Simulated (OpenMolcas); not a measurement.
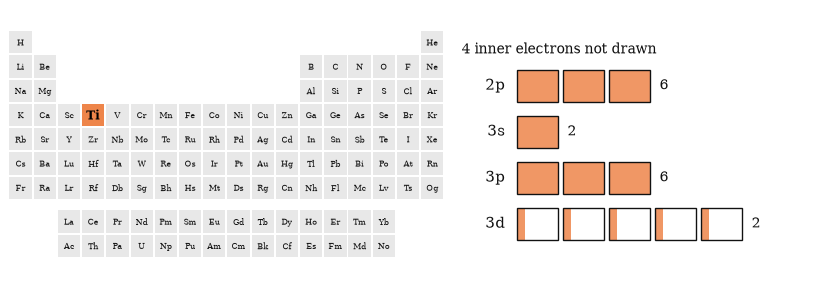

*Left, the place of titanium in the periodic table; right, the outer shells of the leading configuration of the lowest level: a box for each of the 2l + 1 orbitals, shaded by the share of the shell that is filled, with the electron count at the right.*

Multiconfigurational calculation, with input and output: Ti²⁺

- system: Ti²⁺, among 8 point charges of −1.6 e at 2.14 Å, cube (Oh), whose field is part of the energies.
- method: state-averaged CASSCF, active space 2 electrons in the shell 3d, basis ANO-RCC-VDZP, DKH2 scalar Hamiltonian, spin-orbit coupling by RASSI with atomic mean-field integrals (OpenMolcas)

**Input file**
```
&GATEWAY
Coord
1

Ti 0.0 0.0 0.0
Basis=ANO-RCC-VDZP
Group=XYZ
NoMove
AngMom=0.0 0.0 0.0
AMFI
XField
4 Angstrom 0
1.235530 1.235530 1.235530 -1.600000
1.235530 1.235530 -1.235530 -1.600000
1.235530 -1.235530 1.235530 -1.600000
1.235530 -1.235530 -1.235530 -1.600000
&SEWARD
&RASSCF
FileOrb=start.orb
Symmetry=1
Spin=3
nActEl=2 0 0
Inactive=3 6
Ras2=5 0
CIRoot=10 10 1
SDav=10
CIMx=300
Iter=120 100
PrWF=0.3
OrbListing=Nothing
MaxOrb=0
>>> COPY $Project.JobIph JOB001
&RASSCF
FileOrb=start.orb
Symmetry=1
Spin=1
nActEl=2 0 0
Inactive=3 6
Ras2=5 0
CIRoot=15 15 1
SDav=15
CIMx=300
Iter=120 100
PrWF=0.3
OrbListing=Nothing
MaxOrb=0
>>> COPY $Project.JobIph JOB002
&RASSI
NrOfJobIphs=2 10 15
1 2 3 4 5 6 7 8 9 10
1 2 3 4 5 6 7 8 9 10 11 12 13 14 15
IphNames
JOB001
JOB002
EJob
SpinOrbit
DIPRint=1.0
SOCoupling=1000.0
Subsets=2
Property=9
'ANGMOM' 1 'ANGMOM' 2 'ANGMOM' 3 'MLTPL  1' 1 'MLTPL  1' 2 'MLTPL  1' 3
'AMFI' 1 'AMFI' 2 'AMFI' 3
SOProperty=3
'ANGMOM' 1 'ANGMOM' 2 'ANGMOM' 3
```

The file start.orb holds starting orbitals from an earlier step. A driver script formed the levels outside the program, from RASSI's spin-orbit matrix and the active-space energies, averaged over the components of each term or state.

Launched with:
```bash
OMP_NUM_THREADS=1 MOLCAS_MEM=1689 MOLCAS_PROJECT=a pymolcas a.inp > a.log  # once for each step of the input, in one work folder
```

**Log (extracts)**
```
--- SEWARD ---
Basis set label: TI.ANO-RCC...5S4P2D1F.

      Electronic valence basis set:
      ------------------
      Associated Effective Charge  22.000000 au
      Associated Actual Charge     22.000000 au
      Nuclear Model: Point charge

      Shell  nPrim  nBasis  Cartesian Spherical Contaminant
         s      21       5        X
         p      15       4        X
         d      10       2                 X
         f       6       1                 X
                  Relativistic Douglas-Kroll-Hess integrals:
                    - DKH order of Hamiltonian: 2
                    - DKH order of Properties : 0
                  Atomic mean-field integrals
--- RASSCF ---
Wave function specifications:
      -----------------------------

      Number of closed shell electrons          18
      Number of electrons in active shells       2
      Max number of holes in RAS1 space          0
      Max nr of electrons in RAS3 space          0
      Number of inactive orbitals                9
      Number of active orbitals                  5
      Number of secondary orbitals              20
      Spin quantum number                      1.0
      State symmetry                             1
Orbital specifications:
      -----------------------

      Symmetry species                           1   2
                                                ag  au
      Frozen orbitals                            0   0
      Inactive orbitals                          3   6
      Active orbitals                            5   0
      RAS1 orbitals                              0   0
      RAS2 orbitals                              5   0
      RAS3 orbitals                              0   0
      Secondary orbitals                         7  13
      Deleted orbitals                           0   0
      Number of basis functions                 15  19
      Number of CSFs                            10
      Number of root(s) required                10
      Iter CI   SX   CI       RASSCF       Energy    max ROT     max BLB   max BLB  Level Ln srch  Step   QN
          iter iter root      energy       change     param      element    value   shift minimum  type update
 Nr of preliminary CI iterations:   1
        1   1    5    0  -858.36861452    0.00E+00  -6.43E-02    4  10 2 -5.22E-02*  0.63   0.00    SX    NO
        2   1    5    0  -858.37861203   -1.00E-02* -1.86E-02    6  12 2  2.22E-02*  0.67   0.00    SX    NO
        3   1    5    0  -858.37983720   -1.23E-03* -1.01E-02    6  12 2  5.23E-03*  0.67   0.00    SX    NO
        4   1    5    0  -858.38011849   -2.81E-04* -4.83E-03    6  12 2  2.45E-03*  0.67   0.00    SX    NO
        5   1    4    0  -858.38018714   -6.87E-05* -4.70E-03    4  11 1  1.18E-03*  0.67   1.99    LS   YES
        6   1    4    0  -858.38020971   -2.26E-05* -4.60E-04    6  12 2 -4.75E-04*  0.67   1.02    QN   YES
        7   1    4    0  -858.38021013   -4.16E-07*  3.59E-04    6  12 2 -1.82E-04*  0.67   1.78    LS   YES
        8   1    4    0  -858.38021023   -9.93E-08*  9.77E-05    1  10 2 -6.15E-05   0.67   1.00    QN   YES
        9   1    4    0  -858.38021025   -1.92E-08*  3.37E-05    6   9 2  4.28E-05   0.67   1.32    QN   YES
       10   1    3    0  -858.38021025   -2.87E-09   7.37E-06    6   9 2  1.01E-05   0.67   1.15    QN   YES
      Convergence after 10 iterations
       11   1    3    0  -858.38021025   -1.29E-10   7.37E-06    6  16 2  1.32E-06   0.67   1.15    QN   YES
      Natural orbitals and occupation numbers for root  1
      sym 1:   0.000000  -0.000000   1.000000  -0.000000   1.000000
      Natural orbitals and occupation numbers for root  2
      sym 1:   0.045163   0.045163  -0.000000   0.954837   0.954837
      Natural orbitals and occupation numbers for root  3
      sym 1:  -0.000000   0.915563   0.915563   0.084437   0.084437
::    RASSCF root number  1 Total energy:   -858.43717472
::    RASSCF root number  2 Total energy:   -858.40507495
::    RASSCF root number  3 Total energy:   -858.40507495
::    RASSCF root number  4 Total energy:   -858.40507495
::    RASSCF root number  5 Total energy:   -858.38188898
::    RASSCF root number  6 Total energy:   -858.38188898
::    RASSCF root number  7 Total energy:   -858.38188898
::    RASSCF root number  8 Total energy:   -858.33467866
::    RASSCF root number  9 Total energy:   -858.33467866
::    RASSCF root number 10 Total energy:   -858.33467866
--- RASSCF ---
Wave function specifications:
      -----------------------------

      Number of closed shell electrons          18
      Number of electrons in active shells       2
      Max number of holes in RAS1 space          0
      Max nr of electrons in RAS3 space          0
      Number of inactive orbitals                9
      Number of active orbitals                  5
      Number of secondary orbitals              20
      Spin quantum number                      0.0
      State symmetry                             1
Orbital specifications:
      -----------------------

      Symmetry species                           1   2
                                                ag  au
      Frozen orbitals                            0   0
      Inactive orbitals                          3   6
      Active orbitals                            5   0
      RAS1 orbitals                              0   0
      RAS2 orbitals                              5   0
      RAS3 orbitals                              0   0
      Secondary orbitals                         7  13
      Deleted orbitals                           0   0
      Number of basis functions                 15  19
      Number of CSFs                            15
      Number of root(s) required                15
      Iter CI   SX   CI       RASSCF       Energy    max ROT     max BLB   max BLB  Level Ln srch  Step   QN
          iter iter root      energy       change     param      element    value   shift minimum  type update
 Nr of preliminary CI iterations:   1
        1   1    4    0  -858.32410627    0.00E+00  -1.31E-02    7  14 1 -6.58E-03*  0.67   0.00    SX    NO
        2   1    5    0  -858.32483333   -7.27E-04* -4.63E-03    4  12 2 -7.56E-03*  0.66   0.00    SX    NO
        3   1    5    0  -858.32497559   -1.42E-04* -2.29E-03    4  12 2 -2.92E-03*  0.66   0.00    SX    NO
        4   1    4    0  -858.32500908   -3.35E-05* -1.07E-03    4  12 2 -1.42E-03*  0.66   0.00    SX    NO
        5   1    4    0  -858.32501709   -8.02E-06* -1.03E-03    4  12 2 -6.72E-04*  0.66   1.96    LS   YES
        6   1    4    0  -858.32501963   -2.54E-06*  4.38E-05    4   9 2  6.63E-05   0.66   1.01    QN   YES
        7   1    4    0  -858.32501964   -1.28E-08* -3.44E-05    4   9 2  2.43E-05   0.66   1.74    QN   YES
        8   1    3    0  -858.32501965   -3.12E-09  -2.50E-06    4   9 2 -3.99E-06   0.66   1.02    QN   YES
      Convergence after  8 iterations
        9   1    3    0  -858.32501965   -3.13E-11  -2.50E-06    4   9 2 -1.71E-06   0.66   1.02    QN   YES
      Natural orbitals and occupation numbers for root  1
      sym 1:   0.018776   0.976405   0.027572   0.976405   0.000842
      Natural orbitals and occupation numbers for root  2
      sym 1:   0.012685   0.976405   0.003888   0.976405   0.030618
      Natural orbitals and occupation numbers for root  3
      sym 1:   0.895314   0.140182   0.873819   0.010564   0.080121
::    RASSCF root number  1 Total energy:   -858.38472771
::    RASSCF root number  2 Total energy:   -858.38472771
::    RASSCF root number  3 Total energy:   -858.35105630
::    RASSCF root number  4 Total energy:   -858.35105630
::    RASSCF root number  5 Total energy:   -858.35105630
::    RASSCF root number  6 Total energy:   -858.35052507
::    RASSCF root number  7 Total energy:   -858.33268454
::    RASSCF root number  8 Total energy:   -858.33268454
::    RASSCF root number  9 Total energy:   -858.33268454
::    RASSCF root number 10 Total energy:   -858.30116802
::    RASSCF root number 11 Total energy:   -858.30116802
::    RASSCF root number 12 Total energy:   -858.29951138
::    RASSCF root number 13 Total energy:   -858.29951138
::    RASSCF root number 14 Total energy:   -858.29951138
::    RASSCF root number 15 Total energy:   -858.20322150
--- RASSI ---
SPIN-FREE ENERGIES:
  (Shifted by EMIN (a.u.) =       -858.4371747217)

 SF State       Relative EMIN(au)   Rel lowest level(eV)    D:o, cm**(-1)      L_eff

     1             0.0000000000        0.0000000000              0.0000         3.0
     2             0.0320997724        0.8734793050           7045.0857         3.0
     3             0.0320997724        0.8734793050           7045.0857         3.0
     4             0.0320997724        0.8734793050           7045.0857         3.0
    11             0.0524470081        1.4271557937          11510.7878         2.7
    12             0.0524470081        1.4271557937          11510.7878         2.7
     7             0.0552857433        1.5044017147          12133.8181         2.8
     5             0.0552857433        1.5044017147          12133.8181         2.8
     6             0.0552857433        1.5044017147          12133.8181         2.8
    13             0.0861184265        2.3434017672          18900.8099         2.5
    14             0.0861184265        2.3434017672          18900.8099         2.5
    15             0.0861184265        2.3434017672          18900.8099         2.5
    16             0.0866496524        2.3578571586          19017.4005         3.8
     8             0.1024960609        2.7890599018          22495.2852         1.3
     9             0.1024960609        2.7890599018          22495.2852         1.3
    10             0.1024960609        2.7890599018          22495.2852         1.3
    17             0.1044901793        2.8433226272          22932.9436         4.0
    18             0.1044901793        2.8433226272          22932.9436         4.0
    19             0.1044901793        2.8433226272          22932.9436         4.0
    20             0.1360066980        3.7009307927          29850.0199         3.5
    21             0.1360066980        3.7009307927          29850.0199         3.5
    22             0.1376633419        3.7460103687          30213.6112         3.7
    23             0.1376633419        3.7460103687          30213.6112         3.7
    24             0.1376633419        3.7460103687          30213.6112         3.7
    25             0.2339532176        6.3661913684          51346.7962         0.9
     Dipole printing threshold changed to   1.00000000E+00
Eigenvalues of complex Hamiltonian:
   -----------------------------------
  (Shifted by EMIN (a.u.) =       -858.4371747217)

 SO State       Relative EMIN(au)   Rel lowest level(eV)    D:o, cm**(-1)     J-value

     1            -0.0000212468        0.0000000000              0.0000         2.5
     2            -0.0000212468        0.0000000000              0.0000         2.6
     3            -0.0000212468        0.0000000000              0.0000         2.5
     4             0.0318030362        0.8659828577           6984.6228         2.4
     5             0.0319524289        0.8700480385           7017.4107         2.5
     6             0.0319524289        0.8700480385           7017.4107         2.5
     7             0.0319524289        0.8700480385           7017.4107         2.5
     8             0.0321918789        0.8765638053           7069.9639         2.8
     9             0.0321918789        0.8765638053           7069.9639         2.5
    10             0.0322351719        0.8777418685           7079.4656         2.7
    11             0.0322351719        0.8777418685           7079.4656         2.7
    12             0.0322351719        0.8777418685           7079.4656         2.6
    13             0.0523443855        1.4249414473          11492.9279         2.1
    14             0.0523443855        1.4249414473          11492.9279         2.1
    15             0.0549655425        1.4962667623          12068.2053         2.2
    16             0.0549655425        1.4962667623          12068.2053         2.2
    17             0.0549655425        1.4962667623          12068.2053         2.1
    18             0.0551018413        1.4999756417          12098.1194         2.2
    19             0.0551018413        1.4999756417          12098.1194         2.3
    20             0.0556211633        1.5141071113          12212.0974         3.0
    21             0.0556211633        1.5141071113          12212.0974         3.0
    22             0.0556211633        1.5141071113          12212.0974         2.1
    23             0.0559261750        1.5224069044          12279.0398         2.9
    24             0.0860832438        2.3430225517          18897.7513         1.7
    25             0.0860832438        2.3430225517          18897.7513         2.0
    26             0.0860832438        2.3430225517          18897.7513         2.0
    27             0.0866606630        2.3587349285          19024.4802         3.0
    28             0.1021290330        2.7796507178          22419.3950         0.9
    29             0.1023088813        2.7845446398          22458.8671         1.2
    30             0.1023088813        2.7845446398          22458.8671         1.2
    31             0.1023088813        2.7845446398          22458.8671         1.2
    32             0.1026829798        2.7947243785          22540.9723         1.2
    33             0.1026829798        2.7947243785          22540.9723         2.0
    34             0.1027167031        2.7956420378          22548.3737         1.8
    35             0.1027167031        2.7956420378          22548.3737         1.2
    36             0.1027167031        2.7956420378          22548.3737         1.8
    37             0.1045032755        2.8442571494          22940.4810         3.7
    38             0.1045032755        2.8442571494          22940.4810         1.6
    39             0.1045032755        2.8442571494          22940.4810         3.7
    40             0.1360141971        3.7017130080          29856.3289         2.9
    41             0.1360141971        3.7017130080          29856.3289         2.7
Weights of the five most important spin-orbit-free states for each spin-orbit state.

 SO State  Total energy (au)           Spin-free states, spin, and weights
 -------------------------------------------------------------------------------------------------------
    1        -0.000021       1 1.0  0.9994    4 1.0  0.0002    3 1.0  0.0002    2 1.0  0.0001   14 0.0  0.0000
    2        -0.000021       1 1.0  0.9994    2 1.0  0.0003    3 1.0  0.0003    4 1.0  0.0000   15 0.0  0.0000
    3        -0.000021       1 1.0  0.9994    4 1.0  0.0003    2 1.0  0.0002    3 1.0  0.0001   14 0.0  0.0000
    4         0.031803       3 1.0  0.3333    4 1.0  0.3333    2 1.0  0.3333   11 0.0  0.0000    7 1.0  0.0000
    5         0.031952       4 1.0  0.4983    3 1.0  0.4286    2 1.0  0.0720    1 1.0  0.0006    7 1.0  0.0002
    6         0.031952       4 1.0  0.4939    2 1.0  0.4274    3 1.0  0.0775    1 1.0  0.0006    7 1.0  0.0002
    7         0.031952       2 1.0  0.4994    3 1.0  0.4928    4 1.0  0.0067    1 1.0  0.0006    6 1.0  0.0002
    8         0.032192       4 1.0  0.6385    3 1.0  0.2099    2 1.0  0.1490    6 1.0  0.0008    5 1.0  0.0007
    9         0.032192       2 1.0  0.5159    3 1.0  0.4551    4 1.0  0.0264    7 1.0  0.0010   11 0.0  0.0007
   10         0.032235       4 1.0  0.4977    3 1.0  0.2631    2 1.0  0.2386    7 1.0  0.0002    5 1.0  0.0001
   11         0.032235       4 1.0  0.4944    2 1.0  0.2616    3 1.0  0.2435    7 1.0  0.0002    6 1.0  0.0001
   12         0.032235       2 1.0  0.4993    3 1.0  0.4929    4 1.0  0.0073    5 1.0  0.0002    6 1.0  0.0002
```

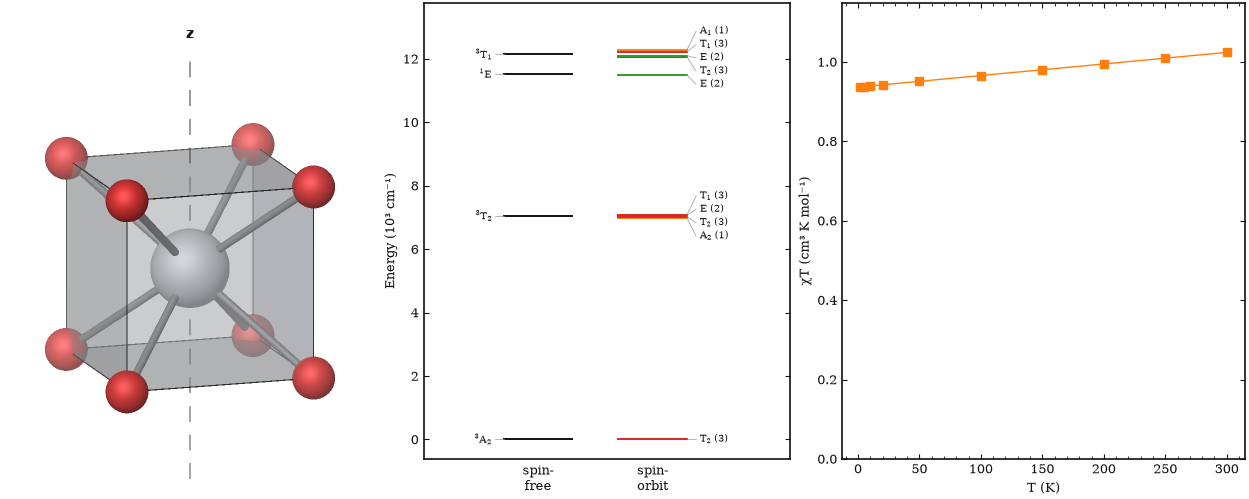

*Ti²⁺ (3d²) among 8 point charges of −1.6 e at 2.14 Å, arranged as: cube (Oh), with its levels and susceptibility. Labels give the representation in O, Td, D4 or D3 as the site allows (double group for half-integer spin) where it could be assigned and, in brackets, the degeneracy; spin-free states, where drawn, share the zero of the spin-orbit levels. Powder susceptibility by Van Vleck's formula.*

The ground level is T₂, 3-fold degenerate, 100 % from states of spin multiplicity 3. The next level lies at 6,980 cm⁻¹ (A₂). The lowest spin-free state is ³A₂, from the free-ion F term; of the same spin there follow at 7,050 cm⁻¹ (³T₂) and 12,100 cm⁻¹ (³T₁) above it. χT is 0.937 cm³ K mol⁻¹ at 2 K and 1.02 at 300 K, an effective moment of 2.86 μB.

**Key numbers**

| quantity | value |
| --- | --- |
| outcome | converged |
| energy of the lowest spin-free term | −858.43717 hartree |
| energy of the lowest spin-orbit level | −858.43720 hartree |
| largest spread among components of a term | 0.0 cm⁻¹ |
| hardware | 1 thread of Arm Neoverse V2, 24 GiB of memory available, shared host |
| wall time | 4.4 s |

**Remarks**

Without dynamic correlation the splittings between terms come out too large, often by 20 to 50 %. Caveats: point charges lack covalency, field too small at true ligand charges.
